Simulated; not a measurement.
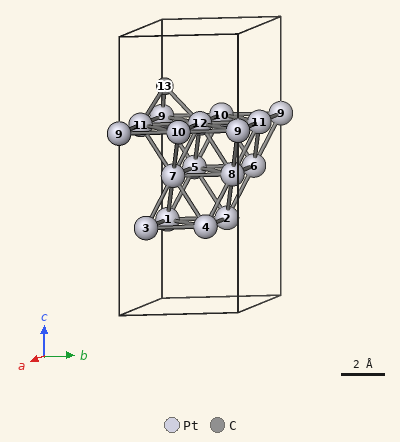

The structure as given in the input (ball-and-stick view of the cell of the calculation, with the vacuum cut short, seen slightly off an axis; atoms are numbered from 1 in the order of the input). An atom can appear more than once, as a periodic image. Near neighbours in the periodic cell (some may lie outside the picture): Pt has 9 Pt at 2.81 to 2.82 Å; Pt has 12 Pt at 2.81 to 2.82 Å; Pt has 1 C at 1.74 to 2.64 Å and 9 Pt at 2.81 to 2.82 Å; C has 3 Pt at 1.74 to 2.64 Å.

# Geometry relaxation, with input and output: Pt₁₂C (part 1 of 2)

- system: Pt₁₂C (slab, 13 atoms in the cell)
- method: DFT PBE, scalar-relativistic, plane waves, PAW, PAW set soft_1, no spin polarisation

The structure derives from an entry of the Crystallography Open Database. The input holds or restrains some coordinates. Forces given for the steps count only the free coordinates. Figures and captions count atoms from 1; the log counts them from 0 in places.

The input
```yaml
crystal:
  lattice:
    - [5.6143281324, 0.0, 0.0]
    - [-2.8071640662, 4.8621507878, 0.0]
    - [0.0, 0.0, 20.1192653317]
  atoms:
    - { symbol: Pt, position: [0.3333333333, 0.1666666667, 0.1988144166] }
    - { symbol: Pt, position: [0.3333333333, 0.6666666667, 0.1988144166] }
    - { symbol: Pt, position: [0.8333333333, 0.1666666667, 0.1988144166] }
    - { symbol: Pt, position: [0.8333333333, 0.6666666667, 0.1988144166] }
    - { symbol: Pt, position: [0.1666666667, 0.3333333333, 0.3136150008] }
    - { symbol: Pt, position: [0.1666666667, 0.8333333333, 0.3136150008] }
    - { symbol: Pt, position: [0.6666666667, 0.3333333333, 0.3136150008] }
    - { symbol: Pt, position: [0.6666666667, 0.8333333333, 0.3136150008] }
    - { symbol: Pt, position: [0.0, 0.0, 0.4284085522] }
    - { symbol: Pt, position: [0.0, 0.5, 0.4284085522] }
    - { symbol: Pt, position: [0.5, 0.0, 0.4284085522] }
    - { symbol: Pt, position: [0.5, 0.5, 0.4284085522] }
    - { symbol: C, position: [0.1666666667, 0.0833333333, 0.5048720804] }
basis:
  ecutwfc: 420
kpoints:
  mp_grid: { grid: [6, 6, 1] }
hamiltonian:
  xc: pbe
  pseudopotentials: { kind: paw, paw: { folder: soft_1 } }
scf:
  occupations: { method: gaussian, width: 0.1 }
output:
  forces: true
  eigenvalues: true
  write_density: true
  write_potential: true
  elf: true
  volumetric_format: npy
relax:
  adjacent_minimum: "off"
  f_tol: 0.025
  max_steps: 16
  constraints:
    - { sites: [0, 1, 2, 3, 4, 5, 6, 7, 8, 9, 10, 11] }
    - { sites: [12], fix: xy }
efield:
  axis: 3
  dipole_correction: true
  ramp_width: 0.04
```

Machine: 4 threads of Intel Xeon (Granite Rapids), 32 GiB of memory available, shared host.

Launched with:
```bash
dft run input.yaml --threads 4 --pin off --max-ram 12288MiB --backend cpu --events-out ev --progress --plain --runs-dir out
```

What the program printed
```
Engine: dft, x86_64-unknown-linux-gnu
Pseudopotentials: kind: paw
Pseudopotential: Pt, paw, valence charge 18, recommended cutoff 420 eV (normal), [file]
Pseudopotential: C, paw, valence charge 4, recommended cutoff 420 eV (normal), [file]
Functional definition: PBE
  parameter kappa = 0.804
  parameter beta = 0.06672455060314922
  exchange = pbe_x(kappa = kappa, mu = beta*pi^2/3)
  correlation = pbe_c(beta = beta)
Crystal: 13 atoms, lattice volume = 549.210 Å³
Basis set: ecut = 420 eV, 10783 PW (Γ), exchange–correlation on 80×80×270 points (8 copies of the dense FFT grid, shifted against one another)
Bands: 132, of which v1, the nominal top of the filled ones, is band 110 counted from 1 (109 counted from 0)
Symmetry: 2 space group operations
Space group: Cm (ITA 8), of the structure as read, at distance tolerance 8.2e-5 Å
k-points: 13 of 36 (time reversal used)
Non-local potential: Pt, projectors of the file, l = 0: 3, l = 1: 2, l = 2: 2, l = 3: 1
Non-local potential: C, projectors of the file, l = 0: 2, l = 1: 2, l = 2: 1
PAW form: soft (Blöchl's): semilocal exchange-correlation on the pseudo side does not see the compensation charge
PAW one-centre angular grid: Pt, 590 points (default); XC on 64 Gauss nodes
PAW one-centre angular grid: C, 110 points (default); XC on 64 Gauss nodes
Initial density: superposition of atomic densities (neutral atoms: chi_scale 0, normalization atom)
Initial wavefunctions: pseudopotential atomic-orbital guess
Functional: x = pbe(κ = 0.804, μ = 0.2195149727645171), c = pbe(β = 0.06672455060314922)
SCF iter   1: F=—  HF=-150545.435159 eV  |F-HF|=—  |Δ(HF+E_count)|=         —  Δρ=6.40e-2  dr2=3.25e1  ethr=3.10e-3  p=-0.000 e·Å  D=-2.95e-7 V/Å  ΔV_dip=0.00 eV  dr2_dipole=9.96e-2  V_vac-E_F(+/−)=4.79/4.79 eV  ⟨swp⟩=7.4  Hψ=7175  notcnv=0  defer=35
efield: sawtooth ramp at fractional position 0.8318 (placed from the atoms, in the widest stretch of the axis that holds none; the zero of the levels goes with the place), width 0.0400; the density the first Hamiltonian is built on has a dipole p = -0.000 e·Å; the dipole correction subtracts the counter field D = -2.95e-7 V/Å, which shifts the + side's vacuum level by +0.00 eV against the − side's; the planar-averaged density in the ramp window peaks in size at 9.4e-6 e/Å³
preconditioner: auto → LDOS  [metal: Δε(μ)=0.006 eV  Ē_g=6.678 eV  σ=0.100 eV  W_gap=0.04  n_scr=122 (ndim 8)  ℏωp=17.6 eV  f_vac=0.575  D(μ)=18.64/eV (n_scr^D=134)  β→1.0]
SCF iter   2: F=—  HF=-150545.512419 eV  |F-HF|=—  |Δ(HF+E_count)|=   7.73e-2  Δρ=6.17e-2  dr2=3.44e1  ethr=3.10e-3  p=-0.195 e·Å  D=-6.44e-2 V/Å  ΔV_dip=1.30 eV  dr2_dipole=4.52e0  V_vac-E_F(+/−)=7.52/6.22 eV  ⟨swp⟩=3.6  Hψ=4512  notcnv=0  defer=143
SCF iter   3: F=—  HF=-150539.671415 eV  |F-HF|=—  |Δ(HF+E_count)|=    5.84e0  Δρ=7.58e-3  dr2=7.94e-1  ethr=3.10e-3  p=-0.024 e·Å  D=-8.01e-3 V/Å  ΔV_dip=0.16 eV  dr2_dipole=1.04e-2  V_vac-E_F(+/−)=5.89/5.73 eV  ⟨swp⟩=2.3  Hψ=3385  notcnv=0  defer=160
SCF iter   4: F=—  HF=-150539.624187 eV  |F-HF|=—  |Δ(HF+E_count)|=   4.72e-2  Δρ=4.14e-3  dr2=3.26e-1  ethr=3.61e-4  p=-0.051 e·Å  D=-1.69e-2 V/Å  ΔV_dip=0.34 eV  dr2_dipole=2.79e-2  V_vac-E_F(+/−)=6.05/5.71 eV  ⟨swp⟩=2.1  Hψ=2884  notcnv=0  defer=160
SCF iter   5: F=—  HF=-150539.593157 eV  |F-HF|=—  |Δ(HF+E_count)|=   3.10e-2  Δρ=2.55e-3  dr2=1.30e-1  ethr=1.48e-4  p=-0.032 e·Å  D=-1.04e-2 V/Å  ΔV_dip=0.21 eV  dr2_dipole=3.10e-3  V_vac-E_F(+/−)=6.01/5.80 eV  ⟨swp⟩=2.0  Hψ=2425  notcnv=0  defer=160
SCF iter   6: F=—  HF=-150539.586437 eV  |F-HF|=—  |Δ(HF+E_count)|=   6.72e-3  Δρ=1.53e-3  dr2=4.39e-2  ethr=5.92e-5  p=-0.030 e·Å  D=-9.84e-3 V/Å  ΔV_dip=0.20 eV  dr2_dipole=1.69e-3  V_vac-E_F(+/−)=5.99/5.80 eV  ⟨swp⟩=2.5  Hψ=2307  notcnv=0  defer=160
SCF iter   7: F=—  HF=-150539.583789 eV  |F-HF|=—  |Δ(HF+E_count)|=   2.65e-3  Δρ=5.76e-4  dr2=3.71e-3  ethr=2.00e-5  p=-0.026 e·Å  D=-8.48e-3 V/Å  ΔV_dip=0.17 eV  dr2_dipole=1.50e-5  V_vac-E_F(+/−)=5.99/5.82 eV  ⟨swp⟩=1.3  Hψ=1666  notcnv=0  defer=160
SCF iter   8: F=—  HF=-150539.584460 eV  |F-HF|=—  |Δ(HF+E_count)|=   6.71e-4  Δρ=2.60e-4  dr2=7.05e-4  ethr=1.69e-6  p=-0.026 e·Å  D=-8.62e-3 V/Å  ΔV_dip=0.17 eV  dr2_dipole=1.25e-5  V_vac-E_F(+/−)=5.99/5.82 eV  ⟨swp⟩=2.0  Hψ=2253  notcnv=0  defer=160
SCF iter   9: F=—  HF=-150539.584504 eV  |F-HF|=—  |Δ(HF+E_count)|=   4.38e-5  Δρ=1.56e-4  dr2=2.95e-4  ethr=3.20e-7  p=-0.027 e·Å  D=-8.93e-3 V/Å  ΔV_dip=0.18 eV  dr2_dipole=2.43e-7  V_vac-E_F(+/−)=6.00/5.82 eV  ⟨swp⟩=2.2  Hψ=2266  notcnv=0  defer=160
SCF iter  10: F=—  HF=-150539.584499 eV  |F-HF|=—  |Δ(HF+E_count)|=   5.61e-6  Δρ=8.93e-5  dr2=9.68e-5  ethr=1.34e-7  p=-0.028 e·Å  D=-9.09e-3 V/Å  ΔV_dip=0.18 eV  dr2_dipole=3.43e-7  V_vac-E_F(+/−)=6.00/5.81 eV  ⟨swp⟩=1.3  Hψ=1577  notcnv=0  defer=160
SCF iter  11: F=-150539.584488 eV  HF=-150539.584497 eV  |F-HF|=8.80e-6  |Δ(HF+E_count)|=   1.69e-6  Δρ=3.48e-5  dr2=1.33e-5  ethr=7.10e-9  p=-0.028 e·Å  D=-9.08e-3 V/Å  ΔV_dip=0.18 eV  dr2_dipole=8.00e-8  V_vac-E_F(+/−)=6.00/5.81 eV  ⟨swp⟩=22.5  Hψ=18268  notcnv=0
SCF 1 converged in 11 iterations: F = -150539.584488 eV  dr2 = 1.33e-5
  greatest PAW one-centre occupation: 1.000 electrons in one spin orbital (limit 2), on the Pt atom at site 8 (counted from 0), in its partial waves of l = 0
relax step   1: F+E_penalty+E_count = -150539.58448824 eV  Δ(F+E_penalty+E_count) = +0.000e0 eV  max|allowed force component| = 7.817e-1 eV/Å  Δτ_max = 0.0000 Å  (11 SCF iters, dr2 threshold 1.56e-5 eV, accepted)
Initial density: handed on by an earlier stage of this run
Initial wavefunctions: those handed on with the density
iter 1 solved again at ethr=2.06e-6 eV; its pass at ethr=3.10e-3 eV (dr2=4.52e-3 eV) is discarded
SCF iter   1: F=—  HF=-150539.594651 eV  |F-HF|=—  |Δ(HF+E_count)|=         —  Δρ=8.62e-4  dr2=4.75e-3  ethr=2.06e-6  p=-0.028 e·Å  D=-9.08e-3 V/Å  ΔV_dip=0.18 eV  dr2_dipole=1.67e-4  V_vac-E_F(+/−)=6.00/5.81 eV  ⟨swp⟩=2.0  Hψ=4549  notcnv=0  defer=126
efield: sawtooth ramp at fractional position 0.8318 (handed on by an earlier solve), width 0.0400; the density the first Hamiltonian is built on has a dipole p = -0.028 e·Å; the dipole correction subtracts the counter field D = -9.08e-3 V/Å, which shifts the + side's vacuum level by +0.18 eV against the − side's; the planar-averaged density in the ramp window peaks in size at 9.8e-6 e/Å³
preconditioner: auto → LDOS  [metal: Δε(μ)=0.009 eV  Ē_g=6.904 eV  σ=0.100 eV  W_gap=0.05  n_scr=122 (ndim 8)  ℏωp=17.6 eV  f_vac=0.576  D(μ)=26.30/eV (n_scr^D=252)  β→1.0]
SCF iter   2: F=—  HF=-150539.595063 eV  |F-HF|=—  |Δ(HF+E_count)|=   4.12e-4  Δρ=7.89e-4  dr2=8.34e-3  ethr=2.06e-6  p=-0.028 e·Å  D=-9.31e-3 V/Å  ΔV_dip=0.19 eV  dr2_dipole=8.49e-4  V_vac-E_F(+/−)=6.00/5.81 eV  ⟨swp⟩=3.0  Hψ=3159  notcnv=0  defer=126
SCF iter   3: F=—  HF=-150539.594020 eV  |F-HF|=—  |Δ(HF+E_count)|=   1.04e-3  Δρ=1.38e-4  dr2=3.32e-4  ethr=2.06e-6  p=-0.030 e·Å  D=-9.82e-3 V/Å  ΔV_dip=0.20 eV  dr2_dipole=3.45e-5  V_vac-E_F(+/−)=6.01/5.81 eV  ⟨swp⟩=2.2  Hψ=2829  notcnv=0  defer=126
SCF iter   4: F=-150539.593954 eV  HF=-150539.593979 eV  |F-HF|=2.54e-5  |Δ(HF+E_count)|=   4.04e-5  Δρ=4.92e-5  dr2=3.04e-5  ethr=1.74e-8  p=-0.029 e·Å  D=-9.63e-3 V/Å  ΔV_dip=0.19 eV  dr2_dipole=4.57e-7  V_vac-E_F(+/−)=6.01/5.81 eV  ⟨swp⟩=19.6  Hψ=18680  notcnv=0
SCF 2 converged in 4 iterations: F = -150539.593954 eV  dr2 = 3.04e-5
relax step   2: F+E_penalty+E_count = -150539.59395396 eV  Δ(F+E_penalty+E_count) = -9.466e-3 eV  max|allowed force component| = 2.796e-1 eV/Å  Δτ_max = 0.0180 Å  (4 SCF iters, dr2 threshold 3.82e-5 eV, accepted)
SCF iter   1: F=—  HF=-150539.595285 eV  |F-HF|=—  |Δ(HF+E_count)|=         —  Δρ=5.15e-4  dr2=1.72e-3  ethr=7.05e-6  p=-0.029 e·Å  D=-9.63e-3 V/Å  ΔV_dip=0.19 eV  dr2_dipole=7.73e-5  V_vac-E_F(+/−)=6.01/5.81 eV  ⟨swp⟩=2.0  Hψ=3344  notcnv=0  defer=75
efield: sawtooth ramp at fractional position 0.8318 (handed on by an earlier solve), width 0.0400; the density the first Hamiltonian is built on has a dipole p = -0.029 e·Å; the dipole correction subtracts the counter field D = -9.63e-3 V/Å, which shifts the + side's vacuum level by +0.19 eV against the − side's; the planar-averaged density in the ramp window peaks in size at 9.7e-6 e/Å³
preconditioner: auto → LDOS  [metal: Δε(μ)=0.008 eV  Ē_g=6.897 eV  σ=0.100 eV  W_gap=0.05  n_scr=122 (ndim 8)  ℏωp=17.6 eV  f_vac=0.576  D(μ)=26.27/eV (n_scr^D=252)  β→1.0]
SCF iter   2: F=—  HF=-150539.595787 eV  |F-HF|=—  |Δ(HF+E_count)|=   5.02e-4  Δρ=4.71e-4  dr2=2.78e-3  ethr=7.82e-7  p=-0.030 e·Å  D=-9.84e-3 V/Å  ΔV_dip=0.20 eV  dr2_dipole=2.83e-4  V_vac-E_F(+/−)=6.01/5.81 eV  ⟨swp⟩=3.0  Hψ=3336  notcnv=0  defer=81
SCF iter   3: F=—  HF=-150539.595444 eV  |F-HF|=—  |Δ(HF+E_count)|=   3.43e-4  Δρ=8.32e-5  dr2=1.21e-4  ethr=7.82e-7  p=-0.031 e·Å  D=-1.01e-2 V/Å  ΔV_dip=0.20 eV  dr2_dipole=1.69e-5  V_vac-E_F(+/−)=6.02/5.81 eV  ⟨swp⟩=2.2  Hψ=2820  notcnv=0  defer=81
SCF iter   4: F=—  HF=-150539.595432 eV  |F-HF|=—  |Δ(HF+E_count)|=   1.18e-5  Δρ=3.13e-5  dr2=1.28e-5  ethr=5.48e-8  p=-0.030 e·Å  D=-9.98e-3 V/Å  ΔV_dip=0.20 eV  dr2_dipole=2.53e-7  V_vac-E_F(+/−)=6.01/5.81 eV  ⟨swp⟩=2.9  Hψ=2989  notcnv=0  defer=81
SCF iter   5: F=-150539.595429 eV  HF=-150539.595430 eV  |F-HF|=1.60e-6  |Δ(HF+E_count)|=   1.82e-6  Δρ=1.12e-5  dr2=2.10e-6  ethr=2.22e-9  p=-0.030 e·Å  D=-1.00e-2 V/Å  ΔV_dip=0.20 eV  dr2_dipole=2.75e-7  V_vac-E_F(+/−)=6.01/5.81 eV  ⟨swp⟩=18.8  Hψ=16287  notcnv=0
SCF 3 converged in 5 iterations: F = -150539.595429 eV  dr2 = 2.10e-6
relax step   3: F+E_penalty+E_count = -150539.59542874 eV  Δ(F+E_penalty+E_count) = -1.475e-3 eV  max|allowed force component| = 7.413e-3 eV/Å  Δτ_max = 0.0103 Å  (5 SCF iters, dr2 threshold 4.88e-6 eV, accepted)
iter 1 solved again at ethr=9.53e-10 eV; its pass at ethr=3.10e-3 eV (dr2=2.10e-6 eV) is discarded
SCF iter   1: F=—  HF=-150539.595441 eV  |F-HF|=—  |Δ(HF+E_count)|=         —  Δρ=1.12e-5  dr2=2.10e-6  ethr=9.53e-10  p=-0.030 e·Å  D=-1.00e-2 V/Å  ΔV_dip=0.20 eV  dr2_dipole=2.78e-7  V_vac-E_F(+/−)=6.01/5.81 eV  ⟨swp⟩=1.0  Hψ=4056  notcnv=0
efield: sawtooth ramp at fractional position 0.8318 (handed on by an earlier solve), width 0.0400; the density the first Hamiltonian is built on has a dipole p = -0.030 e·Å; the dipole correction subtracts the counter field D = -1.00e-2 V/Å, which shifts the + side's vacuum level by +0.20 eV against the − side's; the planar-averaged density in the ramp window peaks in size at 9.7e-6 e/Å³
preconditioner: auto → LDOS  [metal: Δε(μ)=0.008 eV  Ē_g=6.896 eV  σ=0.100 eV  W_gap=0.05  n_scr=122 (ndim 8)  ℏωp=17.6 eV  f_vac=0.576  D(μ)=26.27/eV (n_scr^D=252)  β→1.0]
SCF iter   2: F=—  HF=-150539.595431 eV  |F-HF|=—  |Δ(HF+E_count)|=   1.01e-5  Δρ=8.64e-6  dr2=1.41e-6  ethr=9.53e-10  p=-0.030 e·Å  D=-1.00e-2 V/Å  ΔV_dip=0.20 eV  dr2_dipole=9.77e-9  V_vac-E_F(+/−)=6.01/5.81 eV  ⟨swp⟩=2.0  Hψ=2366  notcnv=0
SCF iter   3: F=—  HF=-150539.595431 eV  |F-HF|=—  |Δ(HF+E_count)|=   9.81e-8  Δρ=4.94e-6  dr2=5.08e-7  ethr=6.40e-10  p=-0.030 e·Å  D=-1.00e-2 V/Å  ΔV_dip=0.20 eV  dr2_dipole=8.62e-8  V_vac-E_F(+/−)=6.01/5.81 eV  ⟨swp⟩=2.0  Hψ=2366  notcnv=0
SCF iter   4: F=—  HF=-150539.595431 eV  |F-HF|=—  |Δ(HF+E_count)|=   6.25e-8  Δρ=2.55e-6  dr2=1.07e-7  ethr=2.31e-10  p=-0.030 e·Å  D=-1.00e-2 V/Å  ΔV_dip=0.20 eV  dr2_dipole=9.98e-9  V_vac-E_F(+/−)=6.01/5.81 eV  ⟨swp⟩=1.5  Hψ=1628  notcnv=0
SCF iter   5: F=-150539.595431 eV  HF=-150539.595431 eV  |F-HF|=0.00e0  |Δ(HF+E_count)|=   2.49e-8  Δρ=8.79e-7  dr2=1.51e-8  ethr=4.55e-11  p=-0.030 e·Å  D=-1.00e-2 V/Å  ΔV_dip=0.20 eV  dr2_dipole=1.18e-9  V_vac-E_F(+/−)=6.01/5.81 eV  ⟨swp⟩=14.8  Hψ=12698  notcnv=0
SCF 4 converged in 5 iterations: F = -150539.595431 eV  dr2 = 1.51e-8
relax step   4: F+E_penalty+E_count = -150539.59543078 eV  Δ(F+E_penalty+E_count) = -2.046e-6 eV  max|allowed force component| = 6.885e-3 eV/Å  Δτ_max = 0.0000 Å  (5 SCF iters, accepted)
```

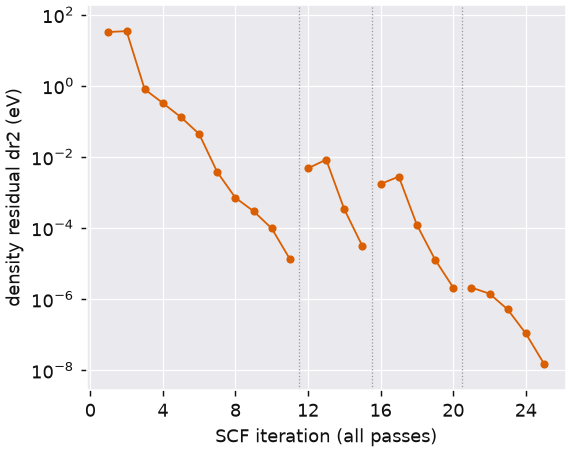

Convergence of the self-consistent field: density residual dr2 against the SCF iteration. The dotted lines part the SCF passes of the relaxation: geometry steps, rejected trials and re-solves on a re-selected basis. The passes take 11, 4, 5 and 5 iterations.

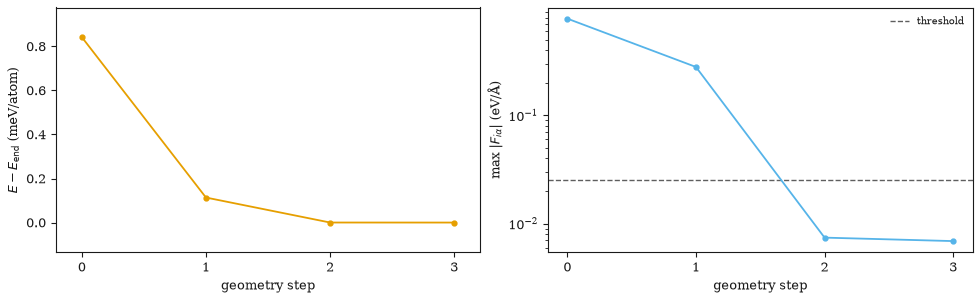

Progress of the restrained relaxation, step by step (the first geometry is step 0 here and step 1 in the log).

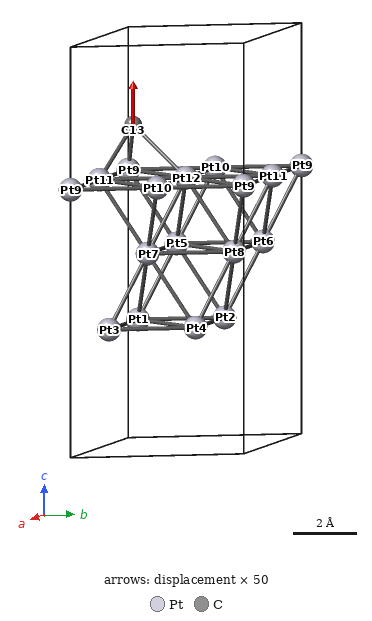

The starting structure with the displacements as red arrows, magnified 50 times (ball-and-stick view of the cell of the calculation, with the vacuum cut short, seen slightly off an axis). The energy falls by 0.8 meV per atom in 3 geometry steps. Largest force component: 0.78 eV/Å at the start, 0.0069 eV/Å at the end. The atom that moves furthest is C13 (0.028 Å). Pt stays in place. The lattice vectors keep their values. Among the contacts that change: Pt9–C13 1.739 → 1.764 Å, Pt11–C13 2.639 → 2.655 Å. (Atoms are counted from 1 in the order of the input.)

```
WARN: The input density's exchange-correlation potential varies sharply where the density is thin. Do not read a vacuum level from v_tot or v_xc, or from such a field of the output density. On a cell that repeats whose density bears no net charge and no dipole along the vacuum's axis use v_es (v_loc + v_h of the components); under efield.dipole_correction with no amplitude use v_es + v_field, which holds any external_charges[].barrier, or the levels of the report's work_function block, which leave it out; under a non-zero efield.amplitude the vacuum is tilted and has no level; on a cell that repeats and bears such a dipole with no correction it is tilted too, and efield.dipole_correction with no amplitude gives each side of its ramp a level where efield: is served; in a cell that repeats whose density bears a net charge (total_charge, or a fill off its count) it is curved and has none; of a slab under crystal.periodic whose density bears no net charge use v_es, which has a level on each side, short of where the two are joined; of another it falls or rises all the way out and has none; of a slab beside external_charges read slab_vacuum_level instead, which it has where they leave it neutral. The grid or the basis barely resolves most such structure, and the values can differ between equally converged runs; as a rule a tighter scf.convergence.dr2_threshold does not remove it. Where the density itself ripples (under the LDA too) a higher basis.ecutwfc lessens it. The files hold the spikes' plane waves up to the density's cutoff. Files: v_tot and the like, and their columns of v_z.tsv (output.write_potential); v_xc and the like, and their columns of v_comp_z.tsv (output.write_potential_components); where files of the output density stand in their place, no point of their own thin density is over the threshold below, and this is of outcome.potential() and, of a run that writes arrays (npy), the arrays of these names. Measured: with its Gaussian average of σ = 0.25 Å subtracted twice, the exchange-correlation potential is over 0.1 eV at 2 of the grid points where the equally averaged density (valence and model cores) is under 1e-3 e/Å³, and 0.101 eV at the most among them, at an averaged density of 5.2e-8 e/Å³. See output.write_potential in the manual, Limitations
SCF converged after 5 iterations
Free energy (F): -150539.595431 eV
Harris-Foulkes:  -150539.595431 eV  (|F-HF|=0.00e0)
Internal energy: -150539.464079 eV  (E = F + TS)
E sigma→0 (E₀):  -150539.529755 eV
Entropy (-TS):   -0.131352 eV (-10.104 meV/atom)
Fermi energy:    3.903786 eV
Dipole field:    D = -0.009991 V/Å  (p = -0.030323 e·Å, saw-weighted, corrected)
Work function:   Φ+ = 6.0135 eV   Φ− = 5.8125 eV
Levels:          The Fermi level and band energies are counted from a zero that moves with the ramp; work functions are not
--- Per-component energies (eV) ---
  E_band       = -5659.238554
  E_kinetic    = 7216.944950
  E_local      = -252575.336067  (includes V_loc(G=0)·N_el)
  E_nonlocal   = 2471.754427
  E_hartree    = 122168.039092
  E_xc         = -2818.764185
  E_vxc        = -3291.954353  (∫ρ·V_xc dr)
  E_paw        = -113903.783839  (= ΣΔE_a)
  E_vpaw       = -3815.174721  (= ΣTr[D̂ρ^β])
  E_aug_tail   = 0.013937  (compensation charges beyond the density's cutoff)
  E_efield     = 0.000151  (sawtooth field / dipole correction)
  E_vefield    = -1.535399  (∫n·V_field dr)
  E_ewald      = 86901.667455
  E_smearing   = -0.131352  (= −TS)
  E_closure    = 0.000000  (closes the sum)
  Σ components = -150539.595431   (vs F -150539.595431, Δ=0.00e0)
```
